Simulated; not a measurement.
C2H6InN: molecular dynamics

System: C2H6InN, SMILES CC=[N][InH2].
Method: RKS PBE/def2-SVP.

The geometry comes from this level: PBE0-D4/def2-TZVP. Figures and captions count atoms from 1; the log counts them from 0 in places.

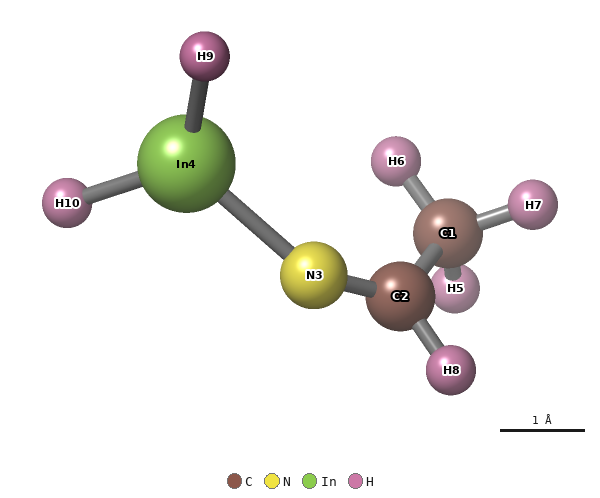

The structure as given in the input (ball-and-stick view, seen at a tilt; atoms are numbered from 1 in the order of the input). Sticks mark near contacts. Bond lengths as drawn: C–C 1.50 Å, C–H 1.09 to 1.11 Å, C–N 1.25 Å, H–In 1.71 Å and In–N 2.03 Å.

Summary

```tsv
quantity	value
outcome	finished
mean temperature over the second half	751 K
trajectory	20 steps, 40 fs
ensemble	nvt_langevin
temperature in the input	1000 K
time step	2 fs
potential energy (last step)	−8826.0393 eV
SCF solution under orbital rotations (last step)	stable
largest force (length of the vector) (last step)	2.751 eV/Å
dipole moment (last step)	0.83 D
hardware	4 threads of Intel Xeon, 15 GiB of memory available, shared host
wall time	10 s (CPU time 36 s)
peak memory	0.16 GiB
```

Remarks

So short a trajectory is not equilibrated. The logged temperature at the start can lie below the typed one, since it is counted over all degrees of freedom.

Input file
```yaml
crystal:
  periodic: [false, false, false]
  atoms:
    - {symbol: C, position_ang: [1.187898, -0.973633, -0.249425]}
    - {symbol: C, position_ang: [-0.168463, -1.009256, 0.390614]}
    - {symbol: N, position_ang: [-1.000665, -0.083287, 0.490206]}
    - {symbol: In, position_ang: [-1.251555, 1.869366, 0.001693]}
    - {symbol: H, position_ang: [1.247266, -1.716810, -1.051240]}
    - {symbol: H, position_ang: [1.403934, 0.015720, -0.658113]}
    - {symbol: H, position_ang: [1.958093, -1.238298, 0.482372]}
    - {symbol: H, position_ang: [-0.424005, -1.998471, 0.815245]}
    - {symbol: H, position_ang: [-0.852449, 2.985533, 1.239656]}
    - {symbol: H, position_ang: [-2.100044, 2.149145, -1.461017]}
basis:
  gaussian: {orbitals: def2-SVP}
hamiltonian: {xc: {name: PBE}}
md: {timestep: 2 fs, n_steps: 20, ensemble: nvt_langevin, temperature: 1000, initial_velocities: maxwell_boltzmann, friction: 0.01, seed: 27}
```

Command:
```bash
dft run in.yaml --threads 4 --pin off --events-out ev --progress --plain --max-ram 10444MiB
```

What the program printed
```
Functional definition: PBE
  name "PBE"
  cite "Perdew, Burke & Ernzerhof, Phys. Rev. Lett. 77, 3865 (1996) doi:10.1103/PhysRevLett.77.3865"
  parent pbe
  parameter kappa = 0.804
  parameter beta = 0.06672455060314922
  exchange = pbe_x(kappa = kappa, mu = beta*pi^2/3)
  correlation = pbe_c(beta = beta)
1152 factors; their error is unknown
mean field evaluation 1: about -8815.1566 eV, gradient 6.7e1 eV
mean field evaluation 2: about -8749.7414 eV, gradient 1.4e2 eV
mean field evaluation 4: about -8826.2285 eV, gradient 1.4e1 eV
mean field evaluation 8: about -8826.7769 eV, gradient 2.6e-1 eV
mean field evaluation 16: about -8826.7368 eV, gradient 2.4e-3 eV
mean field -8826.73676404 eV, -324.3765931016 hartree, gradient 2.6e-5 eV, S^2 0.000000; 0 other end points of the search recorded, 0 dependent functions left out
the calculation of the forces begins
reference -8826.73681243 eV, -324.3765948799 hartree; 23, 23 occupied and 75, 75 virtual orbitals, 1152 factors
md step     0: t =     0.00 fs  T =   900.0 K  F+E_penalty+E_count = -8826.73676404 eV  E_kin = 1.163340 eV  (30 SCF iters)
these checks for a lower state are left out or cut short: starts, cluster_reference, orbital_swaps, neighbouring_geometries, increment
1152 factors; their error is unknown
mean field -8826.56647160 eV, -324.3703349696 hartree, gradient 1.2e-5 eV, S^2 0.000000; 0 other end points of the search recorded, 0 dependent functions left out
[... from here on the field's lines of each further geometry are left out, up to the last ...]
md step     1: t =     2.00 fs  T =   748.4 K  F+E_penalty+E_count = -8826.56647160 eV  E_kin = 0.967400 eV  (31 SCF iters)
md step     2: t =     4.00 fs  T =   645.9 K  F+E_penalty+E_count = -8826.35817663 eV  E_kin = 0.834853 eV  (32 SCF iters)
md step     3: t =     6.00 fs  T =   598.6 K  F+E_penalty+E_count = -8826.31217215 eV  E_kin = 0.773809 eV  (32 SCF iters)
md step     4: t =     8.00 fs  T =   624.8 K  F+E_penalty+E_count = -8826.15603269 eV  E_kin = 0.807565 eV  (32 SCF iters)
md step     5: t =    10.00 fs  T =   605.1 K  F+E_penalty+E_count = -8826.19690603 eV  E_kin = 0.782108 eV  (31 SCF iters)
md step     6: t =    12.00 fs  T =   581.6 K  F+E_penalty+E_count = -8826.12681159 eV  E_kin = 0.751723 eV  (31 SCF iters)
md step     7: t =    14.00 fs  T =   465.4 K  F+E_penalty+E_count = -8826.02656894 eV  E_kin = 0.601576 eV  (31 SCF iters)
md step     8: t =    16.00 fs  T =   571.7 K  F+E_penalty+E_count = -8826.09295535 eV  E_kin = 0.738941 eV  (32 SCF iters)
md step     9: t =    18.00 fs  T =   535.2 K  F+E_penalty+E_count = -8826.10445593 eV  E_kin = 0.691784 eV  (31 SCF iters)
md step    10: t =    20.00 fs  T =   437.9 K  F+E_penalty+E_count = -8825.95213469 eV  E_kin = 0.566058 eV  (31 SCF iters)
md step    11: t =    22.00 fs  T =   497.8 K  F+E_penalty+E_count = -8826.06347278 eV  E_kin = 0.643445 eV  (32 SCF iters)
md step    12: t =    24.00 fs  T =   584.4 K  F+E_penalty+E_count = -8826.02447161 eV  E_kin = 0.755365 eV  (32 SCF iters)
md step    13: t =    26.00 fs  T =   839.9 K  F+E_penalty+E_count = -8826.13218409 eV  E_kin = 1.085637 eV  (32 SCF iters)
md step    14: t =    28.00 fs  T =   871.0 K  F+E_penalty+E_count = -8826.27083435 eV  E_kin = 1.125870 eV  (32 SCF iters)
md step    15: t =    30.00 fs  T =   769.1 K  F+E_penalty+E_count = -8826.18215135 eV  E_kin = 0.994111 eV  (32 SCF iters)
md step    16: t =    32.00 fs  T =   839.6 K  F+E_penalty+E_count = -8826.32708869 eV  E_kin = 1.085279 eV  (30 SCF iters)
md step    17: t =    34.00 fs  T =   900.9 K  F+E_penalty+E_count = -8826.37831151 eV  E_kin = 1.164470 eV  (31 SCF iters)
md step    18: t =    36.00 fs  T =   939.3 K  F+E_penalty+E_count = -8826.30913863 eV  E_kin = 1.214121 eV  (30 SCF iters)
md step    19: t =    38.00 fs  T =   874.4 K  F+E_penalty+E_count = -8826.27991574 eV  E_kin = 1.130207 eV  (30 SCF iters)
the calculation of the forces begins
reference -8826.03929851 eV, -324.3509617161 hartree; 23, 23 occupied and 75, 75 virtual orbitals, 1152 factors
1152 factors; their error is unknown
mean field evaluation 192: about -8826.0822 eV, gradient 1.6e-1 eV
mean field -8826.03925036 eV, -324.3509599464 hartree, gradient 2.4e-5 eV, S^2 0.000000; 1 other end points of the search recorded, 0 dependent functions left out
the calculation of the forces begins
reference -8826.03929851 eV, -324.3509617161 hartree; 23, 23 occupied and 75, 75 virtual orbitals, 1152 factors
md step    20: t =    40.00 fs  T =   705.9 K  F+E_penalty+E_count = -8826.03925036 eV  E_kin = 0.912382 eV  (30 SCF iters)
```

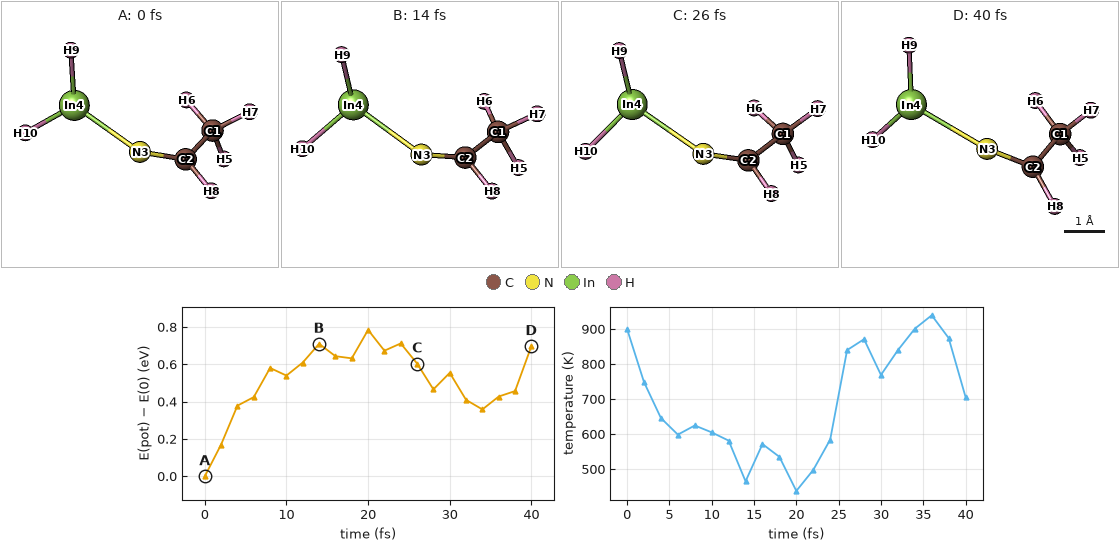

Frames of the molecular dynamics (ball-and-stick, seen at a tilt) above the curves, on which the letters mark them. The trajectory kept here has 21 frames over 40 fs. The temperature starts at 900 K, ranges from 438 to 939 K and averages 751 K over the second half. The potential energy ends 0.698 eV above its first value. After an unweighted best fit of the last frame on the first, the root-mean-square displacement is 0.21 Å, and H8 has moved furthest (0.36 Å).

```
Total energy: -8826.03929851 eV, -324.3509617161 hartree
Atom 0 at     1.308883    -1.010426    -0.498837 Å, force     0.527688     0.589683    -1.002376 eV/Å
Atom 1 at    -0.034946    -1.236630     0.180758 Å, force    -0.505335     2.084362    -0.884887 eV/Å
Atom 2 at    -0.735090    -0.176014     0.398493 Å, force    -0.623372    -0.547808     0.221837 eV/Å
Atom 3 at    -1.414964     1.893699     0.097081 Å, force     0.249865    -2.443977    -1.237913 eV/Å
Atom 4 at     1.583407    -1.746960    -1.287925 Å, force    -0.104449    -0.103869     0.135114 eV/Å
Atom 5 at     1.517761     0.050716    -0.919234 Å, force    -0.966247    -1.251475     0.406770 eV/Å
Atom 6 at     2.074021    -1.060971     0.263020 Å, force     0.899165    -0.483654     0.819323 eV/Å
Atom 7 at    -0.330215    -2.358698     0.371432 Å, force     0.171514     1.423055     0.124992 eV/Å
Atom 8 at    -0.792807     3.046067     1.058957 Å, force     0.364267     0.796939     1.061287 eV/Å
Atom 9 at    -2.266927     1.882985    -1.432728 Å, force    -0.013096    -0.063257     0.355853 eV/Å
Dipole moment:     0.117914     0.125127    -0.015038 e Å
```

Trajectory as extended XYZ (Å, eV, eV/Å), 10 of the 21 frames kept, from step=0 to step=20
```
10
Properties=species:S:1:pos:R:3:forces:R:3 step=0 time_fs=0.0 energy=-8826.73676 temperature=900.0
C     1.1879   -0.9736   -0.2494   -0.2049  -0.0241   0.1025
C    -0.1685   -1.0093    0.3906    0.6678  -0.4801  -0.1612
N    -1.0007   -0.0833    0.4902   -0.7841   0.4616   0.2212
In   -1.2516    1.8694    0.0017    0.0045   0.4730  -0.1487
H     1.2473   -1.7168   -1.0512    0.0643  -0.3856  -0.3940
H     1.4039    0.0157   -0.6581    0.1084   0.5021  -0.2067
H     1.9581   -1.2383    0.4824    0.4068  -0.1555   0.3445
H    -0.4240   -1.9985    0.8152   -0.1296  -0.5611   0.2335
H    -0.8524    2.9855    1.2397    0.0264   0.1467   0.2047
H    -2.1000    2.1491   -1.4610   -0.1593   0.0230  -0.1960
10
Properties=species:S:1:pos:R:3:forces:R:3 step=2 time_fs=4.0 energy=-8826.35818 temperature=645.9
C     1.2320   -0.9806   -0.2795    1.0239  -2.1074   0.3194
C    -0.1319   -1.0087    0.3720   -1.4017   0.8009  -0.6066
N    -1.0311   -0.1005    0.4965    1.1339  -0.9088  -0.0364
In   -1.2546    1.8751    0.0099   -0.5417  -0.1466  -0.6845
H     1.2291   -1.8083   -1.1054    0.1481   0.6817   1.3153
H     1.6053   -0.0968   -0.8712   -0.3911   0.0507   0.9926
H     1.9379   -1.3554    0.6232   -0.7432   0.8196  -2.0792
H    -0.4477   -2.0449    0.6980    0.4089   0.1562   0.1284
H    -1.0045    2.9594    1.2463    0.2444   0.6493   0.6900
H    -2.2662    2.1051   -1.3925    0.1186   0.0044  -0.0390
10
Properties=species:S:1:pos:R:3:forces:R:3 step=4 time_fs=8.0 energy=-8826.15603 temperature=624.8
C     1.2778   -1.0144   -0.3084   -1.3713   1.7386  -1.6166
C    -0.1202   -0.9980    0.3440   -1.2382  -0.1873  -1.1384
N    -1.0477   -0.1328    0.4969    1.2257  -0.2534  -0.0999
In   -1.2615    1.8792    0.0206   -0.7028   0.1298   0.0938
H     1.2697   -1.8325   -1.0062   -0.0995  -1.2056  -0.6493
H     1.7757   -0.1815   -0.9704   -1.0830  -0.5402   1.6811
H     1.8182   -1.3582    0.5174    2.2049  -0.5040   1.6067
H    -0.4390   -2.0842    0.5919    0.5830   0.7510   0.1634
H    -1.1071    3.0026    1.3475    0.1797   0.0279  -0.0700
H    -2.4051    2.0666   -1.3130    0.3016   0.0432   0.0294
10
Properties=species:S:1:pos:R:3:forces:R:3 step=7 time_fs=14.0 energy=-8826.02657 temperature=465.4
C     1.3140   -1.0630   -0.3676    0.3290  -2.4756   2.4675
C    -0.1185   -0.9824    0.2823    2.1625  -2.0475  -1.2908
N    -1.0420   -0.1864    0.4979   -0.4831   2.2784  -0.0828
In   -1.2795    1.8846    0.0379   -0.9187  -0.1586   0.6974
H     1.3249   -2.0594   -0.9593   -0.0355   1.3640   0.3536
H     1.8417   -0.2669   -0.8934   -0.1867   0.7325  -0.2960
H     2.0103   -1.3980    0.5753   -1.2207   0.8355  -1.7964
H    -0.3141   -2.0520    0.5193   -0.2572  -0.4451   0.4998
H    -1.2182    3.0006    1.4523    0.2416  -0.2393  -0.4933
H    -2.5738    1.9480   -1.1743    0.3687   0.1558  -0.0591
10
Properties=species:S:1:pos:R:3:forces:R:3 step=9 time_fs=18.0 energy=-8826.10446 temperature=535.2
C     1.3307   -1.1185   -0.3732   -0.2548   2.1892  -0.6269
C    -0.0865   -1.0022    0.2198   -0.2122  -2.1390   0.9598
N    -1.0397   -0.2031    0.5065    1.7348   0.4566  -0.9535
In   -1.2924    1.8897    0.0476   -1.0368  -0.8601   0.1387
H     1.3456   -2.0612   -0.9527    0.1335   0.2726  -0.4721
H     1.8158   -0.1865   -0.8793   -0.9850  -1.1790   0.1516
H     2.0255   -1.3027    0.4422    0.3115  -0.2774   0.9078
H    -0.2304   -2.1254    0.5586   -0.4266   1.1023  -0.1117
H    -1.2572    2.9780    1.3865    0.3324   0.2531   0.1072
H    -2.6499    1.8861   -1.1041    0.4031   0.1817  -0.1010
10
Properties=species:S:1:pos:R:3:forces:R:3 step=11 time_fs=22.0 energy=-8826.06347 temperature=497.8
C     1.3490   -1.1467   -0.3799   -0.6686   1.7354  -0.3387
C    -0.0511   -1.0428    0.1720   -2.6781   0.4056   2.3347
N    -1.0300   -0.2053    0.5203    3.6218  -1.0143  -1.8684
In   -1.3090    1.8956    0.0576   -0.8508  -1.1986   0.0153
H     1.3598   -2.0276   -1.0449    0.3706   0.0616  -0.1576
H     1.6626   -0.2005   -0.8517    0.0712   0.1018  -0.6816
H     2.0842   -1.2406    0.4307    0.0433  -0.5356   0.4803
H    -0.2445   -2.0847    0.5368   -0.5389  -0.1920   0.0725
H    -1.2330    3.0028    1.3501    0.3143   0.4247   0.2876
H    -2.6646    1.8379   -1.0804    0.3152   0.2115  -0.1442
10
Properties=species:S:1:pos:R:3:forces:R:3 step=13 time_fs=26.0 energy=-8826.13218 temperature=839.9
C     1.3530   -1.1426   -0.3936    0.2802   0.9745   0.1720
C    -0.0447   -1.0779    0.1526   -2.6515   0.2561   2.4630
N    -0.9824   -0.2162    0.5140    2.8569  -0.3995  -1.7900
In   -1.3322    1.8977    0.0649   -0.3861  -0.8509   0.4054
H     1.4211   -1.9638   -1.1645    0.1606   0.3171   0.6268
H     1.4587   -0.1684   -0.9129    0.7760   0.1002  -0.0892
H     2.1514   -1.2634    0.4715   -1.3235   0.1038  -1.4846
H    -0.3396   -2.0846    0.5234   -0.1032  -0.5465  -0.0463
H    -1.1512    3.0948    1.3597    0.1106  -0.1639  -0.2827
H    -2.6151    1.8192   -1.1551    0.2801   0.2090   0.0257
10
Properties=species:S:1:pos:R:3:forces:R:3 step=16 time_fs=32.0 energy=-8826.32709 temperature=839.6
C     1.3513   -1.0937   -0.4286   -2.0358   0.3886  -1.6458
C    -0.0690   -1.1423    0.1612    0.6064  -2.6720   0.6484
N    -0.8645   -0.2377    0.4669   -1.1591   2.7295  -0.2031
In   -1.3689    1.8961    0.0796    0.7107  -1.0477   0.5582
H     1.5225   -1.8312   -1.2506   -0.2156  -0.2233   0.3960
H     1.3079   -0.1211   -0.9772    0.9319   0.1311   0.5645
H     2.0921   -1.2683    0.3403    0.7267   0.3320   0.5560
H    -0.4495   -2.2014    0.4959    0.7278   0.7091  -0.4538
H    -0.9945    3.1540    1.2815   -0.1231  -0.4301  -0.2581
H    -2.4560    1.8276   -1.2463   -0.1699   0.0826  -0.1624
10
Properties=species:S:1:pos:R:3:forces:R:3 step=18 time_fs=36.0 energy=-8826.30914 temperature=939.3
C     1.3317   -1.0452   -0.4651    0.3046  -1.7295   0.5029
C    -0.0605   -1.2054    0.1781    1.8059   2.6639  -1.2483
N    -0.7925   -0.2171    0.4329   -1.4514   1.8737   0.1499
In   -1.3931    1.8952    0.0891    0.7626  -2.0612  -0.2514
H     1.5490   -1.7898   -1.2843   -0.1805  -0.0174   0.5459
H     1.3979   -0.0849   -0.9591    0.1955   0.9738   0.0588
H     2.1284   -1.2040    0.3485   -0.6221   0.3377  -0.8833
H    -0.3698   -2.1844    0.4036   -0.6462  -2.3906   0.7029
H    -0.8916    3.0823    1.1437    0.1376   0.3797   0.6676
H    -2.3497    1.8483   -1.3102   -0.3060  -0.0299  -0.2449
10
Properties=species:S:1:pos:R:3:forces:R:3 step=20 time_fs=40.0 energy=-8826.03925 temperature=705.9
C     1.3089   -1.0104   -0.4988    0.5277   0.5897  -1.0024
C    -0.0349   -1.2366    0.1808   -0.5053   2.0844  -0.8849
N    -0.7351   -0.1760    0.3985   -0.6234  -0.5478   0.2218
In   -1.4150    1.8937    0.0971    0.2499  -2.4440  -1.2379
H     1.5834   -1.7470   -1.2879   -0.1044  -0.1039   0.1351
H     1.5178    0.0507   -0.9192   -0.9662  -1.2515   0.4068
H     2.0740   -1.0610    0.2630    0.8992  -0.4837   0.8193
H    -0.3302   -2.3587    0.3714    0.1715   1.4231   0.1250
H    -0.7928    3.0461    1.0590    0.3643   0.7969   1.0613
H    -2.2669    1.8830   -1.4327   -0.0131  -0.0633   0.3559
```
